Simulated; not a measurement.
# C₂H₉AlOSi: one molecule under many settings

How do the results and run time of C₂H₉AlOSi respond when the settings are drawn wide?

Computed with an electronic-structure code, Gaussian basis. Level: the settings change from run to run.

## 1. The geometry

The structure was relaxed beforehand with PBE0-D4 in a triple-zeta def2 set.

14 atoms, charge 0, spin multiplicity 1.

Atoms are counted from 1 here; the program's logs count them from 0.

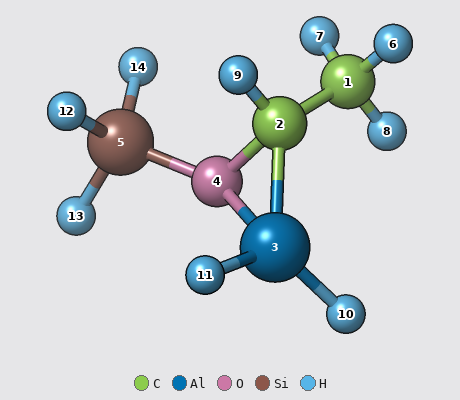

The structure; colours as in the key; atoms are numbered from 1 in the order of the file.

## 2. rPW86-PBE/def2-mTZVP

Set apart from the defaults: unrestricted orbitals, rVV10 dispersion, high accuracy, the search for lower states set to light.

Input file in.yaml:

```yaml
crystal:
  periodic: [false, false, false]
  atoms:
    - {symbol: C, position_ang: [-1.411833, 1.068657, 0.608941]}
    - {symbol: C, position_ang: [-0.160273, 0.274122, 0.819101]}
    - {symbol: Al, position_ang: [1.675171, 0.888103, 0.558512]}
    - {symbol: O, position_ang: [0.442577, -0.116931, -0.543959]}
    - {symbol: Si, position_ang: [0.122612, -1.599394, -1.232788]}
    - {symbol: H, position_ang: [-1.791471, 1.373201, 1.588570]}
    - {symbol: H, position_ang: [-2.205841, 0.502697, 0.108556]}
    - {symbol: H, position_ang: [-1.219874, 1.977173, 0.034214]}
    - {symbol: H, position_ang: [-0.335333, -0.657148, 1.364049]}
    - {symbol: H, position_ang: [1.905476, 2.342776, -0.030323]}
    - {symbol: H, position_ang: [2.863723, -0.048457, 1.039663]}
    - {symbol: H, position_ang: [0.527773, -2.677680, -0.297130]}
    - {symbol: H, position_ang: [0.906977, -1.661588, -2.486847]}
    - {symbol: H, position_ang: [-1.332584, -1.694832, -1.501460]}
basis:
  gaussian: {orbitals: def2-mTZVP}
magnetization: {spin_polarized: true, initial_magnetization: 0}
hamiltonian: {xc: {name: rPW86-PBE}, dispersion: rvv10}
accuracy: high
scf: {lower_state_search: light}
```

Launch:

```
$ dft run in.yaml --threads 4 --pin off --events-out ev --progress --plain --max-ram 10444MiB
```

Output:

```text
Functional definition: rPW86-PBE+rVV10
  name "rPW86-PBE+rVV10"
  cite "Murray, Lee & Langreth, J. Chem. Theory Comput. 5, 2754 (2009) doi:10.1021/ct900365q"
  cite "Perdew, Burke & Ernzerhof, Phys. Rev. Lett. 77, 3865 (1996) doi:10.1103/PhysRevLett.77.3865"
  cite "Vydrov & Van Voorhis, J. Chem. Phys. 133, 244103 (2010) doi:10.1063/1.3521275"
  cite "Sabatini, Gorni & de Gironcoli, Phys. Rev. B 87, 041108(R) (2013) doi:10.1103/PhysRevB.87.041108"
  parent "pbe"
  exchange = rpw86_x
  correlation = pbe_c + rvv10(6.3, 0.0093)
2862 factors; integrals over basis functions are off by at most 3.9e-9 eV
mean field evaluation 1: about -18749.0335 eV, gradient 5.6e1 eV
mean field evaluation 2: about -18696.1727 eV, gradient 1.2e2 eV
mean field evaluation 4: about -18762.1536 eV, gradient 1.3e1 eV
mean field evaluation 8: about -18762.8445 eV, gradient 1.9e-1 eV
mean field evaluation 16: about -18762.8481 eV, gradient 7.0e-5 eV
mean field -18762.84809877 eV, -689.5219497147 hartree, gradient 7.1e-8 eV, S^2 0.000000; 0 other end points of the search recorded, 0 dependent functions left out
reference -18762.84811618 eV, -689.5219503543 hartree; 28, 28 occupied and 105, 105 virtual orbitals, 2862 factors
Total energy: -18762.84811618 eV, -689.5219503543 hartree
```

Run time: 42 s. Hardware: 4 threads of Arm Neoverse V1, shared host; peak memory 1 GiB.

⟨S²⟩ 0.000.

## 3. r2SCAN/def2-TZVPD

This run has a grid of angular degree 23.

in.yaml, as its differences from that of step 2:

```diff
@@ -18,6 +18,4 @@
 basis:
-  gaussian: {orbitals: def2-mTZVP}
-magnetization: {spin_polarized: true, initial_magnetization: 0}
-hamiltonian: {xc: {name: rPW86-PBE}, dispersion: rvv10}
-accuracy: high
-scf: {lower_state_search: light}
+  gaussian: {orbitals: def2-TZVPD, final_grid: {core_spheres: 8, valence_spheres: 7, degree: 23}}
+hamiltonian: {xc: {name: r2SCAN}}
+output: {forces: true}
```

Same command.

Output, shortened:

```text
Functional definition: r2SCAN
  name "r2SCAN"
  cite "Furness, Kaplan, Ning, Perdew & Sun, J. Phys. Chem. Lett. 11, 8208 (2020) doi:10.1021/acs.jpclett.0c02405"
  cite "Furness, Kaplan, Ning, Perdew & Sun, J. Phys. Chem. Lett. 11, 9248 (2020) doi:10.1021/acs.jpclett.0c03077"
  parent r2scan
[...]
1530 factors; their error is unknown
[...]
mean field -18740.88246870 eV, -688.7147276984 hartree, gradient 4.0e-5 eV, S^2 0.000000; 0 other end points of the search recorded, 0 dependent functions left out
[...]
reference -18740.88248623 eV, -688.7147283425 hartree; 28, 28 occupied and 253, 253 virtual orbitals, 1530 factors
Total energy: -18740.88248623 eV, -688.7147283425 hartree
Atom 0 at    -1.411833     1.068657     0.608941 Å, force    -0.054688     0.028855    -0.029572 eV/Å
Atom 1 at    -0.160273     0.274122     0.819101 Å, force    -0.078191     0.093046     0.386810 eV/Å
[...]
Atom 4 at     0.122612    -1.599394    -1.232788 Å, force    -0.008710    -0.072315    -0.021414 eV/Å
Atom 5 at    -1.791471     1.373201     1.588570 Å, force    -0.004792    -0.000737     0.008377 eV/Å
Atom 6 at    -2.205841     0.502697     0.108556 Å, force    -0.022136    -0.004029    -0.006991 eV/Å
Atom 7 at    -1.219874     1.977173     0.034214 Å, force    -0.001086     0.012229    -0.006619 eV/Å
Atom 8 at    -0.335333    -0.657148     1.364049 Å, force    -0.019859    -0.040290     0.003196 eV/Å
Atom 9 at     1.905476     2.342776    -0.030323 Å, force    -0.003214    -0.005810    -0.000482 eV/Å
Atom 10 at     2.863723    -0.048457     1.039663 Å, force    -0.002477     0.000203    -0.004582 eV/Å
Atom 11 at     0.527773    -2.677680    -0.297130 Å, force    -0.004758     0.008272    -0.013614 eV/Å
Atom 12 at     0.906977    -1.661588    -2.486847 Å, force    -0.012283    -0.000204     0.013222 eV/Å
Atom 13 at    -1.332584    -1.694832    -1.501460 Å, force     0.019714    -0.002162     0.002698 eV/Å
Dipole moment:    -0.421588    -0.278919    -0.056736 e Å
```

It took 4.4 s on 4 threads of Arm Neoverse V1, shared host; peak memory 0.43 GiB.

Largest force 0.405 eV/Å, dipole 2.44 D.

## 4. BLYP/aug-pcseg-2

Set apart from the defaults: multiplicity 3, density fitting with def2-universal-jkfit, a grid of angular degree 23, D3(BJ) dispersion, the search for lower states set to light.

in.yaml, as its differences from that of step 3:

```diff
@@ -18,4 +18,6 @@
 basis:
-  gaussian: {orbitals: def2-TZVPD, final_grid: {core_spheres: 8, valence_spheres: 7, degree: 23}}
-hamiltonian: {xc: {name: r2SCAN}}
+  gaussian: {orbitals: aug-pcseg-2, fitting: {mean_field: def2-universal-jkfit}, final_grid: {core_spheres: 8, valence_spheres: 7, degree: 23}}
+magnetization: {spin_polarized: true, initial_magnetization: 2}
+hamiltonian: {xc: {name: BLYP}, dispersion: d3bj}
+scf: {lower_state_search: light}
 output: {forces: true}
```

Launched as before.

Output, shortened:

```text
Functional definition: BLYP
  name "BLYP"
  cite "Becke, Phys. Rev. A 38, 3098 (1988) doi:10.1103/PhysRevA.38.3098"
  cite "Lee, Yang & Parr, Phys. Rev. B 37, 785 (1988) doi:10.1103/PhysRevB.37.785"
[...]
645 factors; integrals over basis functions are off by at most 1.3e0 eV
[...]
mean field -18738.62100075 eV, -688.6316202842 hartree, gradient 1.8e-5 eV, S^2 2.003082; 8 other end points of the search recorded, 0 dependent functions left out
[...]
reference -18738.62157370 eV, -688.6316413395 hartree; 29, 27 occupied and 416, 418 virtual orbitals, 645 factors
Total energy: -18739.29552191 eV, -688.6564084793 hartree
Atom 0 at    -1.411833     1.068657     0.608941 Å, force     0.647763     1.165842     1.062301 eV/Å
Atom 1 at    -0.160273     0.274122     0.819101 Å, force    -3.881034    -1.451931    -0.458217 eV/Å
[...]
Atom 4 at     0.122612    -1.599394    -1.232788 Å, force     0.068616    -2.142541    -1.344875 eV/Å
Atom 5 at    -1.791471     1.373201     1.588570 Å, force    -0.229328     0.085581     0.037712 eV/Å
Atom 6 at    -2.205841     0.502697     0.108556 Å, force     0.168726    -0.398452    -0.159063 eV/Å
Atom 7 at    -1.219874     1.977173     0.034214 Å, force    -0.078646     0.091060    -0.209124 eV/Å
Atom 8 at    -0.335333    -0.657148     1.364049 Å, force     0.618264     0.128195     0.709077 eV/Å
Atom 9 at     1.905476     2.342776    -0.030323 Å, force    -0.405054     0.120019     0.074136 eV/Å
Atom 10 at     2.863723    -0.048457     1.039663 Å, force    -0.275413    -0.083537     0.102614 eV/Å
Atom 11 at     0.527773    -2.677680    -0.297130 Å, force    -0.020033     0.009467     0.125759 eV/Å
Atom 12 at     0.906977    -1.661588    -2.486847 Å, force    -0.040602    -0.081259    -0.003671 eV/Å
Atom 13 at    -1.332584    -1.694832    -1.501460 Å, force    -0.079617     0.129614     0.092706 eV/Å
Dipole moment:    -0.857825    -0.060464     0.026254 e Å
```

Wall time 45 s (4 threads of Arm Neoverse V1, shared host); peak memory 1.9 GiB.

Largest force 4.169 eV/Å, dipole 4.13 D, ⟨S²⟩ 2.003.

## 5. RPA/x2c-TZVPPall

This run has atoms shaken by 0.15 Å.

Input file in.yaml:

```yaml
crystal:
  periodic: [false, false, false]
  atoms:
    - {symbol: C, position_ang: [-1.649756, 1.085516, 0.596272]}
    - {symbol: C, position_ang: [-0.239299, 0.590351, 0.905686]}
    - {symbol: Al, position_ang: [1.722749, 0.721637, 0.459859]}
    - {symbol: O, position_ang: [0.574991, -0.016905, -0.247947]}
    - {symbol: Si, position_ang: [0.158191, -1.610648, -1.284670]}
    - {symbol: H, position_ang: [-2.236798, 1.363214, 1.753243]}
    - {symbol: H, position_ang: [-2.387085, 0.600451, 0.148126]}
    - {symbol: H, position_ang: [-1.180250, 1.865736, 0.098764]}
    - {symbol: H, position_ang: [-0.375177, -0.643338, 1.632974]}
    - {symbol: H, position_ang: [1.680811, 2.463861, -0.005332]}
    - {symbol: H, position_ang: [2.632584, -0.049135, 0.890403]}
    - {symbol: H, position_ang: [0.524059, -2.591699, -0.399369]}
    - {symbol: H, position_ang: [0.724932, -1.576046, -2.426207]}
    - {symbol: H, position_ang: [-1.403389, -1.478671, -1.559710]}
basis:
  gaussian: {orbitals: x2c-TZVPPall}
hamiltonian: {xc: {name: HF}}
correlation: {method: rpa}
```

The command is unchanged.

Output:

```text
Functional definition: HF
  name "HF"
  cite "Fock, Z. Phys. 61, 126 (1930) doi:10.1007/BF01340294"
  parent pbe
  exchange = exact_x
  correlation = 0
1746 factors; integrals over basis functions are off by at most 8.9e-4 eV
mean field evaluation 1: about -18706.1844 eV, gradient 4.2e1 eV
mean field evaluation 2: about -18706.5074 eV, gradient 4.3e1 eV
mean field evaluation 4: about -18711.2494 eV, gradient 5.6e0 eV
mean field evaluation 8: about -18711.3671 eV, gradient 4.0e-1 eV
mean field evaluation 16: about -18711.3681 eV, gradient 2.1e-6 eV
mean field -18711.36809231 eV, -687.6300943715 hartree, gradient 2.1e-6 eV, S^2 0.000000; 0 other end points of the search recorded, 0 dependent functions left out
13 core orbitals not correlated: weight in the atoms' cores, before any rotation towards them, 1.000 or more for the frozen orbitals, at most 0.000 for the correlated occupied ones
reference -18711.36809231 eV, -687.6300943715 hartree; 15, 15 occupied and 275, 275 virtual orbitals, 1746 factors
Total energy: -18738.81275044 eV, -688.6386669552 hartree
Relativity: scalar
```

Run time: 7 s. Hardware: 4 threads of Arm Neoverse V1, shared host; peak memory 0.88 GiB.

## 6. r2SCAN50/cc-pVDZ

This run has charge +1, multiplicity 2, atoms shaken by 0.08 Å.

Input file in.yaml:

```yaml
crystal:
  periodic: [false, false, false]
  atoms:
    - {symbol: C, position_ang: [-1.522284, 1.128080, 0.533189]}
    - {symbol: C, position_ang: [-0.210801, 0.269126, 0.744768]}
    - {symbol: Al, position_ang: [1.598652, 0.804450, 0.501884]}
    - {symbol: O, position_ang: [0.476191, -0.138477, -0.527427]}
    - {symbol: Si, position_ang: [0.195158, -1.538359, -1.349691]}
    - {symbol: H, position_ang: [-1.920796, 1.340474, 1.724580]}
    - {symbol: H, position_ang: [-2.168065, 0.392384, 0.175968]}
    - {symbol: H, position_ang: [-1.223659, 2.022640, 0.025367]}
    - {symbol: H, position_ang: [-0.389215, -0.627198, 1.316809]}
    - {symbol: H, position_ang: [1.789426, 2.361952, -0.024902]}
    - {symbol: H, position_ang: [2.697788, -0.085278, 1.076124]}
    - {symbol: H, position_ang: [0.514037, -2.730418, -0.220950]}
    - {symbol: H, position_ang: [0.937151, -1.563699, -2.514877]}
    - {symbol: H, position_ang: [-1.273499, -1.728520, -1.610775]}
basis:
  gaussian: {orbitals: cc-pVDZ}
total_charge: 1
magnetization: {spin_polarized: true, initial_magnetization: 1}
hamiltonian: {xc: {name: r2SCAN50}}
```

The command is unchanged.

Output, shortened:

```text
Functional definition: r2SCAN50
  name "r2SCAN50"
  cite "Bursch, Neugebauer, Ehlert & Grimme, J. Chem. Phys. 156, 134105 (2022) doi:10.1063/5.0086040"
  cite "Furness, Kaplan, Ning, Perdew & Sun, J. Phys. Chem. Lett. 11, 8208 (2020) doi:10.1021/acs.jpclett.0c02405"
  cite "Furness, Kaplan, Ning, Perdew & Sun, J. Phys. Chem. Lett. 11, 9248 (2020) doi:10.1021/acs.jpclett.0c03077"
  parent r2scan
[...]
1138 factors; integrals over basis functions are off by at most 1.4e-3 eV
[...]
mean field -18726.73469930 eV, -688.1948067626 hartree, gradient 3.5e-5 eV, S^2 0.757748; 2 other end points of the search recorded, 0 dependent functions left out
reference -18726.73470932 eV, -688.1948071307 hartree; 28, 27 occupied and 95, 96 virtual orbitals, 1138 factors
Total energy: -18726.73470932 eV, -688.1948071307 hartree
```

It took 8.5 s on 4 threads of Arm Neoverse V1, shared host; peak memory 0.45 GiB.

⟨S²⟩ 0.758.

(Part 1 of 2 ends here.)
